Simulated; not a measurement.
# TaAlO4 (C2/m) as a reference phase

Aim: the relaxed structure and energy per atom of TaAlO4 (C2/m), a reference for formation energies.

Calculated with an electronic-structure code; plane-wave PAW DFT, PBEsol; relaxation of a reference phase for chemical potentials; PAW set soft_1.

## Step 1: Starting point

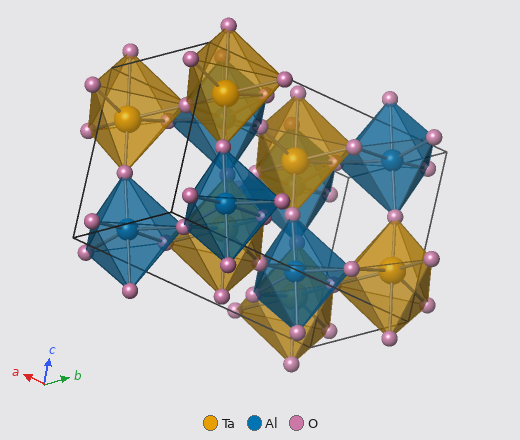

The starting structure, seen from a free direction (tantalum orange, aluminium blue, oxygen pink). This picture shows the conventional cell, with its axes. Some periodic images of atoms are drawn too.

## Step 2: Reference phase

Lattice and positions are set free, within the symmetry that the program keeps.

The input, pbesol/input.yaml:

```yaml
crystal:
  lattice:
    - [6.0676169, -1.8894571, 0.0]
    - [6.0676169, 1.8894571, 0.0]
    - [-1.9659412, 0.0, 6.1553239]
  atoms:
    - { symbol: Ta, position: [0.10581124, 0.10581124, 0.23350194] }
    - { symbol: Ta, position: [0.89418876, 0.89418876, 0.76649806] }
    - { symbol: Al, position: [0.20091992, 0.20091992, 0.82104541] }
    - { symbol: Al, position: [0.79908008, 0.79908008, 0.17895459] }
    - { symbol: O, position: [0.64203824, 0.64203824, 0.20247442] }
    - { symbol: O, position: [0.35796176, 0.35796176, 0.79752558] }
    - { symbol: O, position: [0.05781373, 0.05781373, 0.86483217] }
    - { symbol: O, position: [0.94218627, 0.94218627, 0.13516783] }
    - { symbol: O, position: [0.85870477, 0.85870477, 0.47329336] }
    - { symbol: O, position: [0.14129523, 0.14129523, 0.52670664] }
    - { symbol: O, position: [0.73743754, 0.73743754, 0.85809083] }
    - { symbol: O, position: [0.26256246, 0.26256246, 0.14190917] }
basis:
  ecutwfc: 420
  xc_grid: 2
hamiltonian:
  xc: pbesol
  pseudopotentials: { kind: paw, paw: { folder: soft_1 }, xc_functional: pbe }
kpoints:
  mp_grid: { grid: [7, 7, 5] }
scf:
  occupations: { method: fermi_dirac, width: 0.01 }
  max_iter: 150
output:
  forces: true
  stress: true
relax:
  f_tol: 0.01
  max_steps: 60
  cell: {}
checkpoint:
  write: "../pbesol.run"
  compress: false
  write_wavefunctions: false
  write_every: 100000
```

Started as:

```bash
> dft run input.yaml --threads 4 --pin off --max-ram 15073MiB --backend cpu --events-out ev --progress --plain --runs-dir out
```

Numbers of over 12 decimals in the logs are rounded to 6 here.

Output:

```text
[... repeated set-up lines and file paths are left out, and long positions are rounded to six places ...]
Engine: dft, x86_64-unknown-linux-gnu
Pseudopotentials: kind: paw
Pseudopotential: Ta, paw, valence charge 13, recommended cutoff 420 eV (normal), soft_1/Ta.paw
Pseudopotential: Al, paw, valence charge 3, recommended cutoff 420 eV (normal), soft_1/Al.paw
Pseudopotential: O, paw, valence charge 6, recommended cutoff 420 eV (normal), soft_1/O.paw
Functional definition: PBEsol
  exchange = pbesol_x
  correlation = pbesol_c
Crystal: 12 atoms, lattice volume = 141.135 Å³
Basis set: ecut = 420 eV, 2775 PW (Γ), exchange–correlation on 90×90×90 points (8 copies of the dense FFT grid, shifted against one another)
Bands: 52, of which v1, the nominal top of the filled ones, is band 40 counted from 1 (39 counted from 0)
Symmetry: 4 space group operations
Space group: C2/m (ITA 12), of the structure as read, at distance tolerance 5.2e-5 Å
k-points: 72 of 245
Non-local potential: Ta, projectors of the file, l = 0: 3, l = 1: 2, l = 2: 2, l = 3: 1
Non-local potential: Al, projectors of the file, l = 0: 2, l = 1: 2, l = 2: 1
Non-local potential: O, projectors of the file, l = 0: 2, l = 1: 2, l = 2: 1
PAW form: soft (Blöchl's): semilocal exchange-correlation on the pseudo side does not see the compensation charge
PAW frozen core: Ta, regenerated for the run's functional, and the local potential with it (the file was generated under x = pbe(κ = 0.804, μ = 0.219515), c = pbe(β = 0.066725))
PAW frozen core: Al, regenerated for the run's functional, and the local potential with it (the file was generated under x = pbe(κ = 0.804, μ = 0.219515), c = pbe(β = 0.066725))
PAW frozen core: O, regenerated for the run's functional, and the local potential with it (the file was generated under x = pbe(κ = 0.804, μ = 0.219515), c = pbe(β = 0.066725))
PAW one-centre angular grid: Ta, 590 points (default); XC on 64 Gauss nodes
PAW one-centre angular grid: Al, 110 points (default); XC on 64 Gauss nodes
PAW one-centre angular grid: O, 110 points (default); XC on 64 Gauss nodes
Initial density: superposition of atomic densities (chi_scale 0.1, normalization cell, long waves kept (reshape's long-wave potential 0.10 eV rms))
Initial wavefunctions: pseudopotential atomic-orbital guess
Functional: x = pbesol(κ = 0.804, μ = 0.123457), c = pbesol(β = 0.046)
SCF iter   1: F=—  HF=-25168.501109 eV  |F-HF|=—  |Δ(HF+E_count)|=         —  Δρ=7.46e-2  dr2=8.21e0  ethr=3.10e-3  ⟨swp⟩=6.0  Hψ=14009  notcnv=0  defer=69
preconditioner: auto → Resta (q_TF=auto, 2.482 Å⁻¹)  ε∞=4.6  [insulator: Δε(μ)=4.068 eV  Ē_g=13.159 eV  σ=0.010 eV  W_gap=1.00  n_scr=36 (ndim 8)  ℏωp=25.0 eV  f_vac=0.039  D(μ)=0.00/eV (n_scr^D=0)  ε∞_Penn≈4.6]
SCF iter   2: F=—  HF=-25166.643188 eV  |F-HF|=—  |Δ(HF+E_count)|=    1.86e0  Δρ=3.62e-2  dr2=1.80e0  ethr=3.10e-3  ⟨swp⟩=2.0  Hψ=6951  notcnv=0  defer=424
SCF iter   3: F=—  HF=-25166.270030 eV  |F-HF|=—  |Δ(HF+E_count)|=   3.73e-1  Δρ=1.58e-2  dr2=4.24e-1  ethr=2.25e-3  ⟨swp⟩=2.0  Hψ=5440  notcnv=0  defer=424
SCF iter   4: F=—  HF=-25166.204507 eV  |F-HF|=—  |Δ(HF+E_count)|=   6.55e-2  Δρ=5.53e-3  dr2=3.77e-2  ethr=5.29e-4  ⟨swp⟩=2.0  Hψ=5827  notcnv=0  defer=424
SCF iter   5: F=—  HF=-25166.217115 eV  |F-HF|=—  |Δ(HF+E_count)|=   1.26e-2  Δρ=3.90e-3  dr2=1.97e-2  ethr=4.71e-5  ⟨swp⟩=2.4  Hψ=6250  notcnv=0  defer=416
SCF iter   6: F=—  HF=-25166.216845 eV  |F-HF|=—  |Δ(HF+E_count)|=   2.70e-4  Δρ=8.92e-4  dr2=2.09e-3  ethr=2.46e-5  ⟨swp⟩=2.2  Hψ=5718  notcnv=0  defer=415
SCF iter   7: F=—  HF=-25166.219844 eV  |F-HF|=—  |Δ(HF+E_count)|=   3.00e-3  Δρ=7.96e-4  dr2=7.60e-4  ethr=2.61e-6  ⟨swp⟩=2.2  Hψ=5919  notcnv=0  defer=415
SCF iter   8: F=—  HF=-25166.220002 eV  |F-HF|=—  |Δ(HF+E_count)|=   1.57e-4  Δρ=1.79e-4  dr2=4.87e-5  ethr=9.50e-7  ⟨swp⟩=2.2  Hψ=5699  notcnv=0  defer=415
SCF iter   9: F=—  HF=-25166.220007 eV  |F-HF|=—  |Δ(HF+E_count)|=   5.36e-6  Δρ=7.50e-5  dr2=8.27e-6  ethr=6.09e-8  ⟨swp⟩=2.4  Hψ=6438  notcnv=0  defer=415
SCF iter  10: F=—  HF=-25166.220021 eV  |F-HF|=—  |Δ(HF+E_count)|=   1.41e-5  Δρ=7.01e-5  dr2=5.54e-6  ethr=1.03e-8  ⟨swp⟩=2.1  Hψ=5769  notcnv=0  defer=415
SCF iter  11: F=—  HF=-25166.220021 eV  |F-HF|=—  |Δ(HF+E_count)|=   3.42e-7  Δρ=2.07e-5  dr2=6.94e-7  ethr=6.92e-9  ⟨swp⟩=2.0  Hψ=5569  notcnv=0  defer=415
SCF iter  12: F=—  HF=-25166.220022 eV  |F-HF|=—  |Δ(HF+E_count)|=   9.42e-7  Δρ=8.68e-6  dr2=1.05e-7  ethr=8.67e-10  ⟨swp⟩=2.0  Hψ=5546  notcnv=0  defer=415
SCF iter  13: F=-25166.220022 eV  HF=-25166.220022 eV  |F-HF|=6.05e-9  |Δ(HF+E_count)|=   5.68e-8  Δρ=2.74e-6  dr2=1.08e-8  ethr=1.25e-10  ⟨swp⟩=4.6  Hψ=11841  notcnv=0
SCF 1 converged in 13 iterations: F = -25166.220022 eV  dr2 = 1.08e-8
  greatest PAW one-centre occupation: 0.999 electrons in one spin orbital (limit 2), on the Ta atom at site 1 (counted from 0), in its partial waves of l = 0
relax step   1: F+E_penalty+E_count = -25166.22002238 eV  Δ(F+E_penalty+E_count) = +0.000e0 eV  max|allowed force component| = 2.537e-1 eV/Å  Δτ_max = 0.0000 Å  P = -0.285 GPa  Ω = 141.135 Å³  (13 SCF iters, dr2 threshold 1.00e-7 eV, accepted)
[... the SCF cycles and remarks between the steps are left out from here to the last step ...]
relax step   2: F+E_penalty+E_count = -25166.22558345 eV  Δ(F+E_penalty+E_count) = -5.561e-3 eV  max|allowed force component| = 5.387e-2 eV/Å  Δτ_max = 0.0083 Å  P = +0.424 GPa  Ω = 140.890 Å³  energy of the carried Pulay correction = +6.489e-4 eV  (5 SCF iters, dr2 threshold 1.20e-6 eV, accepted)
relax step   3: F+E_penalty+E_count = -25166.22585857 eV  Δ(F+E_penalty+E_count) = -2.751e-4 eV  max|allowed force component| = 2.000e-2 eV/Å  Δτ_max = 0.0028 Å  P = +0.109 GPa  Ω = 141.152 Å³  energy of the carried Pulay correction = -4.440e-5 eV  (5 SCF iters, dr2 threshold 1.14e-6 eV, accepted)
relax step   4: F+E_penalty+E_count = -25166.22573960 eV  Δ(F+E_penalty+E_count) = +1.190e-4 eV  max|allowed force component| = 1.511e-2 eV/Å  Δτ_max = 0.0009 Å  P = -0.009 GPa  Ω = 141.238 Å³  energy of the carried Pulay correction = -2.717e-4 eV  (5 SCF iters, dr2 threshold 1.38e-7 eV, accepted)
relax step   5: F+E_penalty+E_count = -25166.22574744 eV  Δ(F+E_penalty+E_count) = -7.843e-6 eV  max|allowed force component| = 7.234e-3 eV/Å  Δτ_max = 0.0007 Å  P = -0.015 GPa  Ω = 141.242 Å³  energy of the carried Pulay correction = -2.825e-4 eV  (5 SCF iters, dr2 threshold 1.43e-8 eV, accepted)
Initial wavefunctions: pseudopotential atomic-orbital guess (no wavefunctions were taken with the density)
iter 1 solved again at ethr=1.50e-7 eV; its pass at ethr=3.10e-3 eV (dr2=1.20e-4 eV) is discarded
SCF iter   1: F=—  HF=-25166.226241 eV  |F-HF|=—  |Δ(HF+E_count)|=         —  Δρ=2.76e-5  dr2=7.48e-8  ethr=1.50e-7  ⟨swp⟩=5.2  Hψ=27369  notcnv=0
SCF iter   2: F=—  HF=-25166.226120 eV  |F-HF|=—  |Δ(HF+E_count)|=   1.21e-4  Δρ=1.44e-5  dr2=3.25e-8  ethr=9.35e-11  ⟨swp⟩=3.2  Hψ=9044  notcnv=0
SCF iter   3: F=—  HF=-25166.226123 eV  |F-HF|=—  |Δ(HF+E_count)|=   3.23e-6  Δρ=6.46e-6  dr2=6.13e-9  ethr=4.06e-11  ⟨swp⟩=2.0  Hψ=5341  notcnv=0
SCF iter   4: F=—  HF=-25166.226124 eV  |F-HF|=—  |Δ(HF+E_count)|=   7.88e-7  Δρ=8.88e-7  dr2=6.14e-10  ethr=7.66e-12  ⟨swp⟩=2.0  Hψ=5447  notcnv=0
SCF iter   5: F=—  HF=-25166.226124 eV  |F-HF|=—  |Δ(HF+E_count)|=   1.15e-8  Δρ=3.34e-7  dr2=1.98e-10  ethr=1.00e-12  ⟨swp⟩=2.0  Hψ=5149  notcnv=0
SCF iter   6: F=-25166.226124 eV  HF=-25166.226124 eV  |F-HF|=6.55e-11  |Δ(HF+E_count)|=  4.07e-10  Δρ=2.39e-7  dr2=1.03e-10  ethr=1.00e-12  ⟨swp⟩=5.0  Hψ=12290  notcnv=0
SCF 6 converged in 6 iterations: F = -25166.226124 eV  dr2 = 1.03e-10
relax step   6: F+E_penalty+E_count = -25166.22612397 eV  Δ(F+E_penalty+E_count) = -3.765e-4 eV  max|allowed force component| = 7.252e-3 eV/Å  Δτ_max = 0.0000 Å  P = -0.011 GPa  Ω = 141.242 Å³  stress off target by 2.99e-2 GPa  SCF on the basis re-selected at this cell (its energy is not comparable with the rows above)  (6 SCF iters)
basis re-selected at this cell: Δ(F+E_penalty+E_count) = -3.765e-4 eV, ΔP = +0.004 GPa vs the last step (what re-selecting the basis moved, of the pressure what is left beyond the Pulay correction that the steps carried, after the strain that the cell walked [...]
SCF converged after 6 iterations
Free energy (F): -25166.226124 eV
Harris-Foulkes:  -25166.226124 eV  (|F-HF|=6.55e-11)
Internal energy: -25166.226124 eV  (E = F + TS)
E sigma→0 (E₀):  -25166.226124 eV
Fermi energy:    8.601480 eV
--- Per-component energies (eV) ---
  E_band       = -537.393194
  E_kinetic    = 2182.988629
  E_local      = -5480.001632  (includes V_loc(G=0)·N_el)
  E_nonlocal   = 426.776290
  E_hartree    = 2075.663561
  E_xc         = -1278.222413
  E_vxc        = -1251.653174  (∫ρ·V_xc dr)
  E_paw        = -18534.995727  (= ΣΔE_a)
  E_vpaw       = -566.837019  (= ΣTr[D̂ρ^β])
  E_aug_tail   = 0.006419  (compensation charges beyond the density's cutoff)
  E_ewald      = -4559.189258
  E_core_change = 0.748007  (= ΣΔE_core)
  E_smearing   = -0.000000  (= −TS)
  E_closure    = 0.000000  (closes the sum)
  Σ components = -25166.226124   (vs F -25166.226124, Δ=0.00e0)
--- Forces (eV/Å), atoms counted from 1 ---
  atom   1  Ta     0.00216531    -0.00000000    -0.00222773
  atom   2  Ta    -0.00216531     0.00000000     0.00222773
  atom   3  Al    -0.00162112    -0.00000000    -0.00441119
  atom   4  Al     0.00162112     0.00000000     0.00441119
  atom   5  O      0.00134624     0.00000000     0.00052768
  atom   6  O     -0.00134624    -0.00000000    -0.00052768
  atom   7  O     -0.00012775     0.00000000     0.00154263
  atom   8  O      0.00012775    -0.00000000    -0.00154263
  atom   9  O      0.00014586    -0.00000000    -0.00725169
  atom  10  O     -0.00014586     0.00000000     0.00725169
  atom  11  O     -0.00138359    -0.00000000     0.00101444
  atom  12  O      0.00138359     0.00000000    -0.00101444
  max |Σ_I F_I| component: 4.34e-19 eV/Å
--- Stress (GPa, compression-positive) ---
       -0.004210       0.000000       0.016433
        0.000000      -0.008046      -0.000000
        0.016427      -0.000000      -0.019362
  P = ⅓ Tr σ = -0.0105 GPa (-0.105 kbar)
--- Relaxed structure (5 steps of the walk, 5 accepted, 1 SCFs on fresh bases) ---
  F+E_penalty+E_count = -25166.22612397 eV   max|allowed force component| = 7.252e-3 eV/Å   (the final SCF, on the basis selected at the relaxed cell)
  cell:  # Å, volume = 141.2424 Å³
    - [6.076279, -1.891041, 0.0016658]
    - [6.076279, 1.891041, 0.0016658]
    - [-1.967058, 0.0, 6.145517]
  atoms:
    - { symbol: Ta, position: [0.105819, 0.105819, 0.231737] }
    - { symbol: Ta, position: [0.894181, 0.894181, 0.768263] }
    - { symbol: Al, position: [0.200943, 0.200943, 0.820494] }
    - { symbol: Al, position: [0.799057, 0.799057, 0.179506] }
    - { symbol: O, position: [0.641454, 0.641454, 0.202090] }
    - { symbol: O, position: [0.358546, 0.358546, 0.797910] }
    - { symbol: O, position: [0.057432, 0.057432, 0.864992] }
    - { symbol: O, position: [0.942568, 0.942568, 0.135008] }
    - { symbol: O, position: [0.858761, 0.858761, 0.474970] }
    - { symbol: O, position: [0.141239, 0.141239, 0.525030] }
    - { symbol: O, position: [0.737718, 0.737718, 0.857698] }
    - { symbol: O, position: [0.262282, 0.262282, 0.142302] }
```

It took 19 s on 4 threads of Intel Xeon Platinum 8559C (Emerald Rapids), shared host; peak memory 0.85 GiB.

The steps of the relaxation:

```csv
step,energy less that of the first step (eV),largest force component (eV/Å),pressure (GPa),volume (Å³)
1,0.0000,0.2537,-0.29,141.14
2,-0.0056,0.0539,0.42,140.89
3,-0.0058,0.0200,0.11,141.15
4,-0.0057,0.0151,-0.01,141.24
5,-0.0057,0.0072,-0.01,141.24
6*,-0.0061,0.0073,-0.01,141.24
```

Relaxation steps marked * repeat the geometry before them on a plane-wave basis chosen anew for their cell, so energy and pressure can jump there.

The run keeps the 4 symmetry operations that it works with, so distortions that break them were not tested.

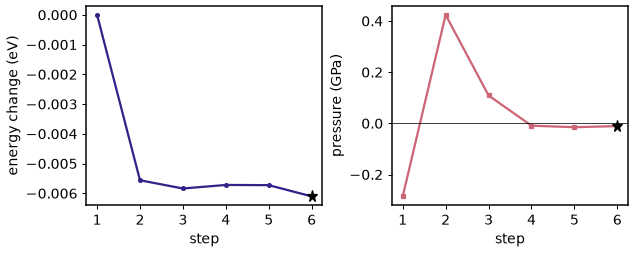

Energy and pressure along the relaxation. Stars mark steps on a basis chosen anew.

```csv
cell as run,before,after,change
a (Å),6.355,6.364,+0.1 %
b (Å),6.355,6.364,+0.1 %
c (Å),6.462,6.453,-0.1 %
α (°),106.89,106.91,+0.0 %
β (°),106.89,106.91,+0.0 %
γ (°),34.59,34.57,-0.1 %
volume (Å³/atom),11.76,11.77,+0.1 %
```

The atoms that moved most (Å, as changes of fractional coordinates times the final cell):

```csv
atom,dx,dy,dz,length
Ta2,-0.004,0.000,0.011,0.011
Ta1,0.004,0.000,-0.011,0.011
O9,-0.003,0.000,0.010,0.011
O10,0.003,0.000,-0.010,0.011
O5,-0.006,0.000,-0.002,0.007
O6,0.006,0.000,0.002,0.007
O7,-0.005,0.000,0.001,0.005
O8,0.005,0.000,-0.001,0.005
```

The relaxed structure:

```
Ta Al O
1.0
     6.07628   -1.89104    0.00167
     6.07628    1.89104    0.00167
    -1.96706    0.00000    6.14552
Ta Al O
2 2 8
Direct
  0.10582 0.10582 0.23174
  0.89418 0.89418 0.76826
  0.20094 0.20094 0.82049
  0.79906 0.79906 0.17951
  0.64145 0.64145 0.20209
  0.35855 0.35855 0.79791
  0.05743 0.05743 0.86499
  0.94257 0.94257 0.13501
  0.85876 0.85876 0.47497
  0.14124 0.14124 0.52503
  0.73772 0.73772 0.85770
  0.26228 0.26228 0.14230
```

Numbers from this step:

| Property | Result |
| --- | --- |
| energy per atom on the program's zero | -2097.1855 eV |

The relaxation ends with a largest force component of 0.0073 eV/Å and a pressure of -0.01 GPa.

## Step 3: Summary of results

```json
{
 "formation energy from Ta (bcc), Al (fcc) and O (O2 molecule)": "-2.998 eV/atom",
 "volume per atom, start and end": "11.76 and 11.77 Å³",
 "cell vectors at the end, lengths": "6.364, 6.364, 6.453 Å"
}
```

**Reading.** The cell grew by 0.1 % in volume. First to last step the energy falls by 0.006 eV, across changes of basis; the largest move, 0.011 Å, is that of Ta2 and 1 other atom alike. The energy per atom is on the program's own zero and has a meaning only in differences between runs alike.

[Logs are printed without paths, hosts, clocks, repeated set-up lines and the standing remarks that a program may print on its own settings, such as how far it seeks lower states.]

[Elemental Th, Pa, Ac and Ra were run at their measured lattice, without relaxation.]

[Hosts, paths, dates, database ids (printed as entryN), source tags and the programs' standing remarks are cut or masked in the printed files.]
